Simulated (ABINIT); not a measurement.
# As: optical-spectrum calculation (part 1 of 2)

As (P-1, 1 atom in the cell), computed with Kohn-Sham DFT of a periodic cell, LDA, HGH LDA, no spin polarisation (ABINIT 10.8.3).

The structure derives from a Materials Project entry.

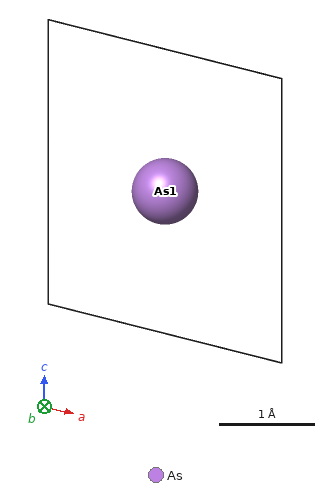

**Figure 1.** The structure (ball-and-stick view of the cell of the calculation, set on other vectors, along the b axis; atoms are numbered from 1 in the order of the input). An atom can appear more than once, as a periodic image. Near neighbours in the periodic cell (some may lie outside the picture): As has 4 As at 2.58 to 2.60 Å.

**Summary**

- outcome: converged
- space group (tolerance 0.01 Å): P-1 (2)
- electrons treated: 5
- free energy: −173.1587 eV
- Fermi energy: 6.577 eV
- gap on the k-point mesh: none (metallic)
- pressure: −0.06 GPa
- largest force (length of the vector): under 0.001 eV/Å
- hardware: 1 thread of Arm Neoverse V1, 24 GiB of memory available, shared host
- wall time: 52 s
- peak memory: 0.18 GiB

**Remarks**

Settings chosen away from the usual ones: npulayit set to 20. Points of doubt noted for this run: cutoff too low for stress; no intraband term.

**The input**
```
# Datasets
ndtset 3

# Pseudopotentials
pp_dirpath "./"
pseudos "As.hgh"

# Structure
acell 5.6667384602 4.9098934696 4.8799330146
rprim
     0.9935877559    -0.0335533041     0.1079701218
    -0.0387254428     0.9941533253     0.1007943745
     0.1253784508     0.1014132038     0.9869121573
ntypat 1
znucl 33
natom 1
typat 1
chkprim 0
chksymtnons 0
tolsym 1.0e-6
xred
            1/2            1/2            1/2

# Plane-wave basis
ecut 14.0

# k points
ngkpt 10 12 12
nshiftk 1
shiftk 0.0 0.0 0.0
istwfk *1

# Exchange and correlation
ixc 7

# Bands and occupations
occopt 3
tsmear 0.05 eV

# SCF cycle
nstep 80
npulayit 20

# Output
iomode 3
prteig 0
prtebands 0

# Dataset 1: ground state
nband1 7
tolvrs1 1.0e-12
prtden1 1
prtwf1 0
kptopt1 1

# Dataset 2: empty bands at fixed density
iscf2 -3
getden2 1
nband2 12
nbdbuf2 4
tolwfr2 1.0e-12
nstep2 120
prtden2 0
kptopt2 1

# Dataset 3: wave functions and velocity matrix elements in the full zone
optdriver3 8
wfk_task3 "wfk_optics_fullbz"
getwfk3 2
nband3 8
kptopt3 1
prtevk3 1
inclvkb3 2
```

**File optic.abi**
```
&FILES
 ddkfile_1 = 'runo_DS3_1_EVK.nc',
 ddkfile_2 = 'runo_DS3_2_EVK.nc',
 ddkfile_3 = 'runo_DS3_3_EVK.nc',
 wfkfile = 'runo_DS3_WFK.nc'
/
&PARAMETERS
 broadening = 0.001837,
 domega = 0.002,
 maxomega = 0.8,
 scissor = 0.000000,
 tolerance = 0.002
/
&COMPUTATIONS
 num_lin_comp = 3,
 lin_comp = 11,22,33,
 num_nonlin_comp = 0
/
```

Launch command:
```bash
abinit run.abi > log 2>&1
optic optic.abi > optic.log 2>&1
```

**Log**
```
.Version 10.8.3 of ABINIT
 DATASET    1 : space group P-1 (#  2); Bravais aP (primitive triclinic)
================================================================================
 Values of the parameters that define the memory need for DATASET  1.
     intxc =       0    ionmov =       0      iscf =       7    lmnmax =       6
     lnmax =       6     mgfft =      20  mpssoang =       3    mqgrid =    3001
     natom =       1  nloc_mem =       1    nspden =       1   nspinor =       1
    nsppol =       1      nsym =       2    n1xccc =       0    ntypat =       1
    occopt =       3   xclevel =       1
       mpw =         334          nfft =        6480          nkpt =         724
================================================================================
================================================================================

 DATASET    2 : space group P-1 (#  2); Bravais aP (primitive triclinic)
================================================================================
 Values of the parameters that define the memory need for DATASET  2.
     intxc =       0    ionmov =       0      iscf =      -3    lmnmax =       6
     lnmax =       6     mgfft =      20  mpssoang =       3    mqgrid =    3001
     natom =       1  nloc_mem =       1    nspden =       1   nspinor =       1
    nsppol =       1      nsym =       2    n1xccc =       0    ntypat =       1
    occopt =       3   xclevel =       1
       mpw =         334          nfft =        6480          nkpt =         724
================================================================================
================================================================================

 DATASET    3 : space group P-1 (#  2); Bravais aP (primitive triclinic)
================================================================================
 Values of the parameters that define the memory need for DATASET  3.
     intxc =       0    ionmov =       0      iscf =       7    lmnmax =       6
     lnmax =       6     mgfft =      20  mpssoang =       3    mqgrid =    3001
     natom =       1  nloc_mem =       1    nspden =       1   nspinor =       1
    nsppol =       1      nsym =       2    n1xccc =       0    ntypat =       1
    occopt =       3   xclevel =       1
       mpw =         334          nfft =        6480          nkpt =         724
================================================================================
================================================================================

--------------------------------------------------------------------------------
------------- Echo of variables that govern the present computation ------------
--------------------------------------------------------------------------------
 -outvars: echo values of preprocessed input variables --------
            acell      5.6667384602E+00  4.9098934696E+00  4.8799330146E+00 Bohr
              amu      7.49215900E+01
          chkprim           0
      chksymtnons           0
             ecut      1.40000000E+01 Hartree
           getden1          0
           getden2          1
           getden3          0
           getwfk1          0
           getwfk2          0
           getwfk3          2
             iscf1          7
             iscf2         -3
             iscf3          7
                       outvar_i_n : Printing only first  50 k-points.
              ixc           7
           jdtset        1    2    3
                       outvar_i_n : Printing only first  50 k-points.
         kptrlatt       10    0    0      0   12    0      0    0   12
          kptrlen      5.66673846E+01
            natom           1
            nband1          7
            nband2         12
            nband3          8
           nbdbuf1          0
           nbdbuf2          4
           nbdbuf3          0
           ndtset           3
            ngfft          20      18      18
             nkpt         724
         npulayit          20
            nstep1         80
            nstep2        120
            nstep3         80
             nsym           2
           ntypat           1
                       prtocc : prtvol=0, do not print more k-points.
                       prtocc : prtvol=0, do not print more k-points.
                       prtocc : prtvol=0, do not print more k-points.
           occopt           3
        optdriver1          0
        optdriver2          0
        optdriver3          8
           prtden1          1
           prtden2          0
           prtden3          1
        prtebands           0
           prteig           0
           prtevk1          0
           prtevk2          0
           prtevk3          1
            prtwf1          0
            prtwf2          1
            prtwf3          1
            rprim      9.9358775590E-01 -3.3553304100E-02  1.0797012180E-01
                      -3.8725442800E-02  9.9415332530E-01  1.0079437450E-01
                       1.2537845080E-01  1.0141320380E-01  9.8691215730E-01
          spgroup           2
           tolsym      1.00000000E-06
           tolvrs1     1.00000000E-12
           tolvrs2     0.00000000E+00
           tolvrs3     0.00000000E+00
           tolwfr1     0.00000000E+00
           tolwfr2     1.00000000E-12
           tolwfr3     0.00000000E+00
           tsmear      1.83746611E-03 Hartree
            typat      1
         wfk_task1          0
         wfk_task2          0
         wfk_task3          7
                       outvars : Printing only first  50 k-points.
           xangst      1.6013173839E+00  1.3721403041E+00  1.5671036190E+00
            xcart      3.0260512963E+00  2.5929693811E+00  2.9613966509E+00
             xred      5.0000000000E-01  5.0000000000E-01  5.0000000000E-01
            znucl       33.00000

================================================================================

 chkinp: Checking input parameters for consistency, jdtset=   1.

 chkinp: Checking input parameters for consistency, jdtset=   2.

 chkinp: Checking input parameters for consistency, jdtset=   3.

================================================================================
== DATASET  1 ==================================================================

--- !DatasetInfo
iteration_state: {dtset: 1, }
dimensions: {natom: 1, nkpt: 724, mband: 7, nsppol: 1, nspinor: 1, nspden: 1, mpw: 334, }
cutoff_energies: {ecut:  14.0, pawecutdg:  -1.0, }
electrons: {nelect:   5.00000000E+00, charge:   0.00000000E+00, occopt:   3.00000000E+00, tsmear:   1.83746611E-03, }
meta: {optdriver: 0, ionmov: 0, optcell: 0, iscf: 7, paral_kgb: 0, }
...

 Exchange-correlation functional for the present dataset will be:
  LDA: Perdew-Wang 92 LSD fit to Ceperley-Alder data - ixc=7
  J.P.Perdew and Y.Wang, PRB 45, 13244 (1992)

 Real(R)+Recip(G) space primitive vectors, cartesian coordinates (Bohr,Bohr^-1):
 R(1)=  5.6304020 -0.1901378  0.6118384  G(1)=  0.1805243  0.0094557 -0.0239057
 R(2)= -0.1901378  4.8811869  0.4948896  G(2)=  0.0094557  0.2075203 -0.0225257
 R(3)=  0.6118384  0.4948896  4.8160652  G(3)= -0.0239057 -0.0225257  0.2129901
 Unit cell volume ucvol=  1.2886465E+02 bohr^3
 Angles (23,13,12)=  7.87295640E+01  7.68366082E+01  9.34944282E+01 degrees

 getcut: wavevector=  0.0000  0.0000  0.0000  ngfft=  20  18  18
         ecut(hartree)=     14.000   => boxcut(ratio)=   2.09882

--- Pseudopotential description ------------------------------------------------
- pspini: atom type   1  psp file is ./As.hgh
  33.00000   5.00000     10605                znucl, zion, pspdat
    3    1    2    0      2001   0.00000      pspcod,pspxc,lmax,lloc,mmax,r2well

 pspatm : COMMENT -
  the projectors are not normalized,
  so that the KB energies are not consistent with
  definition in PRB44, 8503 (1991).
  However, this does not influence the results obtained hereafter.

   4.24743327E+01                                ecore*ucvol(ha*bohr**3)
--------------------------------------------------------------------------------

================================================================================

--- !BeginCycle
iteration_state: {dtset: 1, }
solver: {iscf: 7, nstep: 80, nline: 4, wfoptalg: 0, }
tolerances: {tolvrs: 1.00E-12, }
...

     iter   Etot(hartree)      deltaE(h)  residm     vres2
 ETOT  1  -6.3607481860709    -6.361E+00 5.924E-02 1.819E+00
 ETOT  2  -6.3634602454380    -2.712E-03 5.170E-03 1.429E-02
 ETOT  3  -6.3634643928106    -4.147E-06 6.879E-04 3.322E-04
 ETOT  4  -6.3634645004608    -1.077E-07 1.059E-03 1.696E-06
 ETOT  5  -6.3634645009681    -5.073E-10 1.175E-04 1.185E-08
 ETOT  6  -6.3634645009712    -3.100E-12 1.679E-04 2.450E-11
 ETOT  7  -6.3634645009712     9.770E-15 3.549E-05 2.121E-13

 At SCF step    7       vres2   =  2.12E-13 < tolvrs=  1.00E-12 =>converged.
```
